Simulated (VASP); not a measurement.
# TiC (Khamrabaevite): energy above the fitted minimum against volume, fitted and tested on a withheld row

System: TiC (Khamrabaevite), 1 Ti and 1 C in the cell, space group Fm-3m. From the study “A VASP study of TiC (Khamrabaevite) (LDA): structure first, properties next”.

Method: Birch-Murnaghan fit, LDA; plane waves and PAW (VASP 6.6.1). Modes at Γ alone can't show that the crystal is stable at other wave vectors. No search among competing phases was made, and a listed structure need not be the one stable at ambient conditions. All values are for a static lattice at zero temperature.

The table, with one value held back:

```
volume (Å³/atom)  energy above the fitted minimum (eV/atom)
          9.1131                                          ?
           9.307                                    0.01486
          9.5009                                    0.00367
          9.6948                                    0.00000
          9.8887                                    0.00313
          10.083                                    0.01242
          10.277                                    0.02728
```

What energy above the fitted minimum should the row at volume = 9.1131 Å³/atom hold? Fit a suitable law to the other rows.

**Law.** Energy against volume follows the Birch–Murnaghan form, which is a polynomial in the Eulerian strain: third order, a cubic in t = (V/9.6948)^(−2/3) − 1. In symbols, E = c0 + c1 t + c2 t² + c3 t³, with energy above the fitted minimum in eV/atom.

**Fit.** Least squares on 6 rows gives c0 = 4.9664e-7, c1 = 0.0119089, c2 = 19.0823 and c3 = 0.282407.

```
volume (Å³/atom)          t  computed       fit  computed − fit
           9.307   0.027589   0.01486  0.014859        0.000001
          9.5009    0.01356   0.00367  0.003671       -0.000001
          9.6948          0   0.00000  0.000000        0.000000
          9.8887  -0.013115   0.00313  0.003126        0.000004
          10.083  -0.025835   0.01242  0.012424       -0.000004
          10.277  -0.038133   0.02728  0.027279        0.000001
```

The slope vanishes at t = -3.12e-4, so the minimum lies at V = 9.6948 × (1 + t)^(−3/2) = 9.699 Å³/atom. There B = V d²E/dV² = (4/9)(1 + t)² (d²E/dt²) / V = 280 GPa.

**Prediction.** At volume = 9.1131 Å³/atom, t = 0.042114, so the law predicts 0.034367 eV/atom. The computed value is 0.03435 eV/atom, 0.000017 below the prediction. The row lies beyond the fitted rows, so this is an extrapolation. The miss is 7 times the rms residual of the fit, 0.000002.

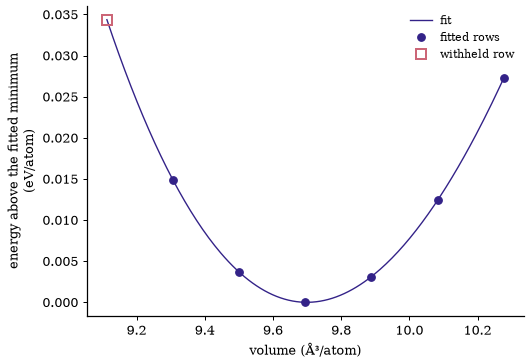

The rows, the fitted law and the withheld row.

Wall times in the study that this comes from, which may hold more runs than are used here (VASP, LDA, TiC, 2 atoms, cutoff 520 eV), all on 2 MPI ranks of Intel Xeon 6975P-C (Granite Rapids), shared host:

| run | k-mesh | runs | wall time |
| --- | --- | --- | --- |
| cell relaxation | 11×11×11 | 2 | 3.4 to 9.6 s each |
| SCF | 11×11×11 | 5 | 3.4 to 3.8 s each |
| SCF and bands | 11×11×11 | 1 | 9.2 s |
| SCF and DOS | 16×16×16 | 1 | 9.4 s |

[Lines on the potential files, build, host, timing and source positions are cut from VASP's logs without a mark.]

[Logs are printed without paths, hosts, clocks, repeated set-up lines and the standing remarks that a program may print on its own settings, such as how far it seeks lower states.]

[Hosts, paths, dates, database ids (printed as entryN), source tags and the programs' standing remarks are cut or masked in the printed files.]

[A measured line is paired with the nearest computed mode of its activity, which favours agreement.]

[In band tables of VASP the shares of atoms and orbitals are scaled to a sum of 1 inside the atoms' spheres.]
